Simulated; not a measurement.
# AlBH₄SSi: single points with varied inputs, part 2 of 2

Gaussian basis; the settings change from run to run. Earlier steps stand in the parts before.

### Step 7. B2GP-PLYP/STO-3G

Set apart from the defaults: multiplicity 3, atoms shaken by 0.15 Å.

Contents of in.yaml:

```yaml
crystal:
  periodic: [false, false, false]
  atoms:
    - {symbol: B, position_ang: [-1.305708, 2.243799, -0.402719]}
    - {symbol: Al, position_ang: [-0.143681, 0.353772, 0.034941]}
    - {symbol: Si, position_ang: [0.920022, -1.831175, 1.218309]}
    - {symbol: S, position_ang: [0.858724, -1.288687, -1.328555]}
    - {symbol: H, position_ang: [-2.293389, 2.165861, -0.536184]}
    - {symbol: H, position_ang: [-0.454849, 3.175409, -0.445782]}
    - {symbol: H, position_ang: [2.497296, -1.567492, 1.501811]}
    - {symbol: H, position_ang: [0.227945, -2.843234, 1.226267]}
basis:
  gaussian: {orbitals: STO-3G}
magnetization: {spin_polarized: true, initial_magnetization: 2}
hamiltonian: {xc: {name: B2GP-PLYP}}
```

Command:

```sh
$ dft run in.yaml --threads 2 --pin off --events-out ev --progress --plain --max-ram 4352MiB
```

The program printed:

```text
Functional definition: B2GP-PLYP
  name "B2GP-PLYP"
  cite "Karton, Tarnopolsky, Lamère, Schatz & Martin, J. Phys. Chem. A 112, 12868 (2008) doi:10.1021/jp801805p"
  cite "Becke, Phys. Rev. A 38, 3098 (1988) doi:10.1103/PhysRevA.38.3098"
  cite "Lee, Yang & Parr, Phys. Rev. B 37, 785 (1988) doi:10.1103/PhysRevB.37.785"
  parameter a = 0.65
  parameter c = 0.36
  exchange = (1 - a)*b88_x + a*exact_x
  correlation = (1 - c)*lyp_c + c*(mp2_os + mp2_ss)
404 factors; integrals over basis functions are off by at most 5.8e-5 eV
mean field evaluation 1: about -25718.0300 eV, gradient 2.4e1 eV
mean field evaluation 2: about -25718.0306 eV, gradient 2.4e1 eV
mean field evaluation 4: about -25724.3608 eV, gradient 6.7e0 eV
mean field evaluation 8: about -25725.0748 eV, gradient 3.4e-1 eV
mean field evaluation 16: about -25725.0988 eV, gradient 5.6e-2 eV
mean field evaluation 32: about -25725.1004 eV, gradient 2.5e-4 eV
mean field evaluation 64: about -25725.0891 eV, gradient 4.9e-1 eV
mean field evaluation 96: about -25720.6153 eV, gradient 4.5e0 eV
mean field evaluation 128: about -25725.0260 eV, gradient 2.5e0 eV
mean field -25725.20296094 eV, -945.3837716455 hartree, gradient 1.7e-6 eV, S^2 2.038722; 14 other end points of the search recorded, 0 dependent functions left out
16 core orbitals not correlated: weight in the atoms' cores, before any rotation towards them, 0.999 or more for the frozen orbitals, at most 0.000 for the correlated occupied ones
reference -25725.20305852 eV, -945.3837752319 hartree; 11, 9 occupied and 9, 11 virtual orbitals, 404 factors
second order -3.75382495 eV of doubles, -0.00000000 eV of singles
Total energy: -25726.55443551 eV, -945.4334374200 hartree
```

Run time: 6.5 s. Hardware: 2 threads of Arm Neoverse V2, shared host.

⟨S²⟩ 2.039.

### Step 8. BLYP/cc-pVDZ

Options: atoms shaken by 0.08 Å, D4 dispersion, high accuracy.

Contents of in.yaml:

```yaml
crystal:
  periodic: [false, false, false]
  atoms:
    - {symbol: B, position_ang: [-0.991101, 2.143172, -0.599105]}
    - {symbol: Al, position_ang: [-0.106276, 0.232828, -0.138843]}
    - {symbol: Si, position_ang: [0.874871, -1.641090, 0.691490]}
    - {symbol: S, position_ang: [0.889773, -1.351399, -1.355945]}
    - {symbol: H, position_ang: [-2.214474, 2.091715, -0.595239]}
    - {symbol: H, position_ang: [-0.356182, 3.081373, -0.507352]}
    - {symbol: H, position_ang: [2.371583, -1.774939, 1.355252]}
    - {symbol: H, position_ang: [0.154707, -3.012615, 1.104913]}
basis:
  gaussian: {orbitals: cc-pVDZ}
hamiltonian: {xc: {name: BLYP}, dispersion: d4}
accuracy: high
output: {forces: true}
```

Launched as before.

The program printed:

```text
Functional definition: BLYP
  name "BLYP"
  cite "Becke, Phys. Rev. A 38, 3098 (1988) doi:10.1103/PhysRevA.38.3098"
  cite "Lee, Yang & Parr, Phys. Rev. B 37, 785 (1988) doi:10.1103/PhysRevB.37.785"
  parameter beta = 0.0042
  parameter a = 0.04918
  parameter b = 0.132
  parameter c = 0.2533
  parameter d = 0.349
  exchange = b88_x(beta = beta)
  correlation = lyp_c(a = a, b = b, c = c, d = d)
2014 factors; integrals over basis functions are off by at most 3.6e-9 eV
mean field evaluation 1: about -26046.0546 eV, gradient 2.9e1 eV
mean field evaluation 2: about -26042.3876 eV, gradient 4.4e1 eV
mean field evaluation 4: about -26049.4679 eV, gradient 3.8e0 eV
mean field evaluation 8: about -26049.5295 eV, gradient 1.7e-1 eV
mean field evaluation 16: about -26049.5296 eV, gradient 5.3e-6 eV
mean field -26049.52962929 eV, -957.3025568710 hartree, gradient 9.9e-8 eV, S^2 0.000000; 0 other end points of the search recorded, 0 dependent functions left out
the calculation of the forces begins
reference -26049.52969046 eV, -957.3025591191 hartree; 26, 26 occupied and 62, 62 virtual orbitals, 2014 factors
Total energy: -26049.93474093 eV, -957.3174444491 hartree
Atom 0 at    -0.991101     2.143172    -0.599105 Å, force    -1.160093    -2.546954     0.762185 eV/Å
Atom 1 at    -0.106276     0.232828    -0.138843 Å, force    -0.645019     1.631229    -0.516564 eV/Å
Atom 2 at     0.874871    -1.641090     0.691490 Å, force     1.428006    -2.728111     3.537370 eV/Å
Atom 3 at     0.889773    -1.351399    -1.355945 Å, force     0.154734     0.154074    -2.541789 eV/Å
Atom 4 at    -2.214474     2.091715    -0.595239 Å, force     0.272113     0.383155    -0.315482 eV/Å
Atom 5 at    -0.356182     3.081373    -0.507352 Å, force     0.910706     1.782375    -0.161380 eV/Å
Atom 6 at     2.371583    -1.774939     1.355252 Å, force    -1.347715     0.265677    -0.555233 eV/Å
Atom 7 at     0.154707    -3.012615     1.104913 Å, force     0.387268     1.058555    -0.209106 eV/Å
Dipole moment:    -0.237240     0.379744     0.094539 e Å
```

Wall time 5 s (2 threads of Arm Neoverse V2, shared host).

Largest force 4.690 eV/Å, dipole 2.20 D.

### Step 9. wB97/6-31G*

Contents of in.yaml:

```yaml
crystal:
  periodic: [false, false, false]
  atoms:
    - {symbol: B, position_ang: [-1.109471, 2.052972, -0.534926]}
    - {symbol: Al, position_ang: [-0.109574, 0.240627, -0.187996]}
    - {symbol: Si, position_ang: [0.867980, -1.652602, 0.772815]}
    - {symbol: S, position_ang: [0.898275, -1.295235, -1.378547]}
    - {symbol: H, position_ang: [-2.291728, 2.087665, -0.711472]}
    - {symbol: H, position_ang: [-0.527561, 3.097631, -0.525468]}
    - {symbol: H, position_ang: [2.229306, -1.695946, 1.368506]}
    - {symbol: H, position_ang: [0.134973, -2.892311, 1.141289]}
basis:
  gaussian: {orbitals: "6-31G*"}
hamiltonian: {xc: {name: wB97}}
```

Launched as before.

The program printed:

```text
Functional definition: wB97
  name "wB97"
  cite "Chai & Head-Gordon, J. Chem. Phys. 128, 084106 (2008) doi:10.1063/1.2834918"
  cite "Becke, J. Chem. Phys. 107, 8554 (1997) doi:10.1063/1.475007"
  parameter omega = 0.4/bohr
  parameter cx1 = 1.13116
  parameter cx2 = -2.74915
  parameter cx3 = 12.0900
  parameter cx4 = -5.71642
  parameter css1 = -2.55352
  parameter css2 = 11.8926
  parameter css3 = -26.9452
  parameter css4 = 17.0927
  parameter cos1 = 3.99051
  parameter cos2 = -17.0066
  parameter cos3 = 1.07292
  parameter cos4 = 8.88211
  # The coefficients of nought are those of the uniform gas.
  exchange = spin_sum(e_x_unif_sr(omega)*poly(b97_u_x, 1, cx1, cx2, cx3, cx4)) + exact_x_lr(omega)
  correlation = spin_sum(e_c_pw_same_spin*poly(b97_u_same, 1, css1, css2, css3, css4))
      + integral(e_c_pw_opposite_spin*poly(b97_u_opposite, 1, cos1, cos2, cos3, cos4))
937 factors; their error is unknown
314 factors; integrals over basis functions are off by at most 2.0e-5 eV
mean field evaluation 1: about -26047.2316 eV, gradient 1.9e1 eV
mean field evaluation 2: about -26048.2647 eV, gradient 1.3e1 eV
mean field evaluation 4: about -26048.8133 eV, gradient 3.8e-1 eV
mean field evaluation 8: about -26048.7438 eV, gradient 1.7e-1 eV
mean field evaluation 16: about -26048.7438 eV, gradient 2.7e-5 eV
mean field -26048.74382809 eV, -957.2736792097 hartree, gradient 2.7e-5 eV, S^2 0.000000; 0 other end points of the search recorded, 0 dependent functions left out
reference -26048.74381732 eV, -957.2736788139 hartree; 26, 26 occupied and 54, 54 virtual orbitals, 937 factors
Total energy: -26048.74381732 eV, -957.2736788139 hartree
```

Run time: 3.4 s. Hardware: 2 threads of Arm Neoverse V2, shared host.

### Step 10. B2GP-PLYP/aug-cc-pVDZ

Options: atoms shaken by 0.08 Å.

Contents of in.yaml:

```yaml
crystal:
  periodic: [false, false, false]
  atoms:
    - {symbol: B, position_ang: [-1.156753, 2.092975, -0.508954]}
    - {symbol: Al, position_ang: [-0.126827, 0.413565, -0.163908]}
    - {symbol: Si, position_ang: [0.816730, -1.569374, 0.620246]}
    - {symbol: S, position_ang: [0.917911, -1.233719, -1.478825]}
    - {symbol: H, position_ang: [-2.263028, 2.251128, -0.741358]}
    - {symbol: H, position_ang: [-0.446422, 3.108258, -0.506034]}
    - {symbol: H, position_ang: [2.076440, -1.811845, 1.395055]}
    - {symbol: H, position_ang: [0.138942, -2.961008, 1.243384]}
basis:
  gaussian: {orbitals: aug-cc-pVDZ}
hamiltonian: {xc: {name: B2GP-PLYP}}
output: {forces: true}
```

Same command.

The program printed:

```text
Functional definition: B2GP-PLYP
  name "B2GP-PLYP"
  cite "Karton, Tarnopolsky, Lamère, Schatz & Martin, J. Phys. Chem. A 112, 12868 (2008) doi:10.1021/jp801805p"
  cite "Becke, Phys. Rev. A 38, 3098 (1988) doi:10.1103/PhysRevA.38.3098"
  cite "Lee, Yang & Parr, Phys. Rev. B 37, 785 (1988) doi:10.1103/PhysRevB.37.785"
  parameter a = 0.65
  parameter c = 0.36
  exchange = (1 - a)*b88_x + a*exact_x
  correlation = (1 - c)*lyp_c + c*(mp2_os + mp2_ss)
1395 factors; integrals over basis functions are off by at most 8.9e-4 eV
mean field evaluation 1: about -26029.3648 eV, gradient 1.9e1 eV
mean field evaluation 2: about -26029.4287 eV, gradient 1.9e1 eV
mean field evaluation 4: about -26030.8284 eV, gradient 3.0e0 eV
mean field evaluation 8: about -26030.8683 eV, gradient 1.3e-1 eV
mean field evaluation 16: about -26030.8685 eV, gradient 8.1e-4 eV
mean field -26030.86847848 eV, -956.6167722277 hartree, gradient 1.7e-6 eV, S^2 0.000000; 0 other end points of the search recorded, 0 dependent functions left out
16 core orbitals not correlated: weight in the atoms' cores, before any rotation towards them, 1.000 or more for the frozen orbitals, at most 0.000 for the correlated occupied ones
reference -26030.86864351 eV, -956.6167782924 hartree; 10, 10 occupied and 114, 114 virtual orbitals, 1395 factors
second order -12.32684545 eV of doubles, -0.00000000 eV of singles
the calculation of the forces begins
Total energy: -26035.30630787 eV, -956.7798594497 hartree
Atom 0 at    -1.156753     2.092975    -0.508954 Å, force     1.568454     1.735825    -0.197926 eV/Å
Atom 1 at    -0.126827     0.413565    -0.163908 Å, force     0.658958    -1.800889    -0.188389 eV/Å
Atom 2 at     0.816730    -1.569374     0.620246 Å, force    -0.352769    -2.568756     2.495147 eV/Å
Atom 3 at     0.917911    -1.233719    -1.478825 Å, force    -0.316984     0.704138    -0.448413 eV/Å
Atom 4 at    -2.263028     2.251128    -0.741358 Å, force    -1.521447     0.089730    -0.198163 eV/Å
Atom 5 at    -0.446422     3.108258    -0.506034 Å, force    -0.536783    -0.488632     0.052725 eV/Å
Atom 6 at     2.076440    -1.811845     1.395055 Å, force     0.276803     0.585792    -0.354007 eV/Å
Atom 7 at     0.138942    -2.961008     1.243384 Å, force     0.223768     1.742792    -1.160975 eV/Å
Dipole moment:    -0.271220     0.591265     0.160153 e Å
```

Run time: 14 s. Hardware: 2 threads of Arm Neoverse V2, shared host; peak memory 0.51 GiB.

Largest force 3.598 eV/Å, dipole 3.22 D.

### Step 11. The runs in one table

```tsv
level	charge	multiplicity	geometry	functions	energy (eV)	time
wB97/def2-SVPD	0	1	relaxed	127	-26041.948	28 s
wPBEh/cc-pVTZ-DK	1	2	relaxed	188	-26092.585	8 s
PBE/def2-TZVPP	0	3	shaken	213	-26035.773	27 s
r2SCAN50/aug-pcseg-2	0	1	relaxed	288	-26048.939	14 s
wB97X-V/def2-mTZVP	0	1	shaken	97	-26045.640	19 s
B2GP-PLYP/STO-3G	0	3	shaken	36	-25726.554	6.5 s
BLYP/cc-pVDZ	0	1	shaken	88	-26049.935	5 s
wB97/6-31G*	0	1	relaxed	80	-26048.744	3.4 s
B2GP-PLYP/aug-cc-pVDZ	0	1	shaken	140	-26035.306	14 s
```

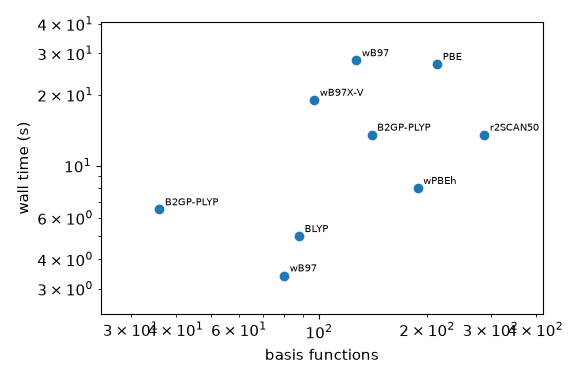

Wall time against the number of basis functions (shared host).

### Step 12. Outcome

What follows sums up all 2 parts.

| quantity | value |
| --- | --- |
| runs | 9 |
| quickest | wB97/6-31G*, 3.4 s |
| slowest | wB97/def2-SVPD, 28 s |
| spread of total energies, same state and geometry | 7.0 eV |

wB97/def2-SVPD took 8 times as long as wB97/6-31G*. The jobs differ in tasks and options as well as level. Total energies at one charge and spin differ by 7 eV between levels, so only differences within one level mean anything. At the PBE0-D4/def2-TZVP geometry and in the same state, runs without warnings or point charges leave forces up to 0.33 eV/Å (wB97/def2-SVPD), against 4.7 eV/Å where the atoms were moved.
